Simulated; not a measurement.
# How the lattice of CsBr takes up heat

CsBr (space group Pm3̄m, No. 221); a = 4.389 Å. The phonons behind the curve were computed with PBE by density-functional perturbation theory on 4 × 4 × 4 wavevectors (a plane-wave cutoff of 420 eV and 8 × 8 × 8 k-points), at the computed lattice constants.

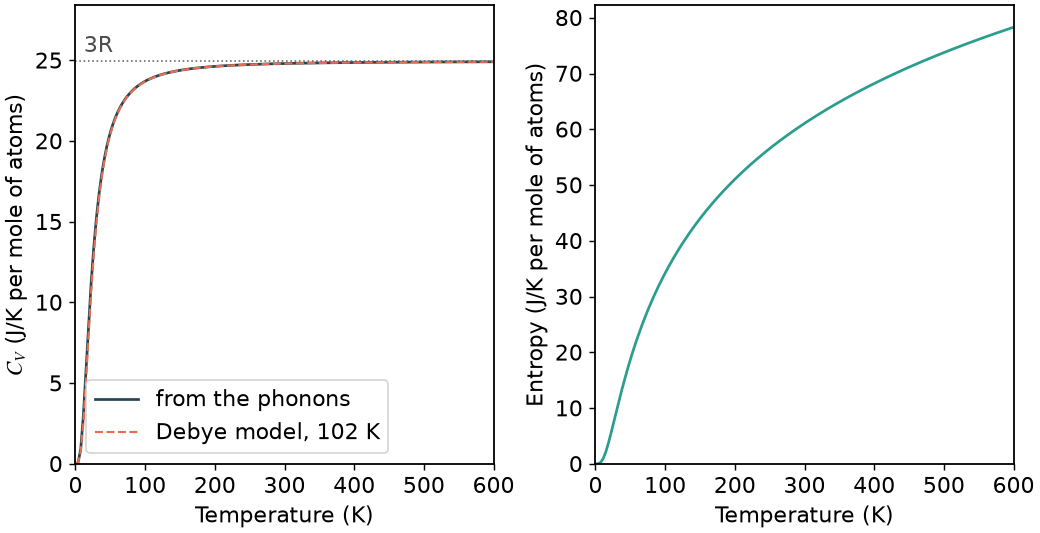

At 300 K the heat capacity is 24.8 J/K per mole of atoms, 99 % of the classical 3R = 24.9. It passes half of the classical value at 25 K. The highest phonon frequency is 100 cm⁻¹, which corresponds to 143 K: far below that temperature the stiffest modes are hardly excited. The dashed line is a Debye model with 102 K, taken from the second moment of the spectrum. It departs most near 15 K, where it is 0.7 J/K lower than the sum over the computed modes. The vibrational entropy at 300 K is 61.0 J/K per mole of atoms. The calculation is harmonic and at constant volume, so a measured heat capacity at constant pressure lies somewhat higher at high temperature.

Cost of the run (DFPT phonons, PBE, CsBr, 2 atoms, k-mesh 8×8×8, cutoff 420 eV, q-mesh 4×4×4): 1.9 min of wall time on 4 threads of Arm Neoverse V1, shared host.
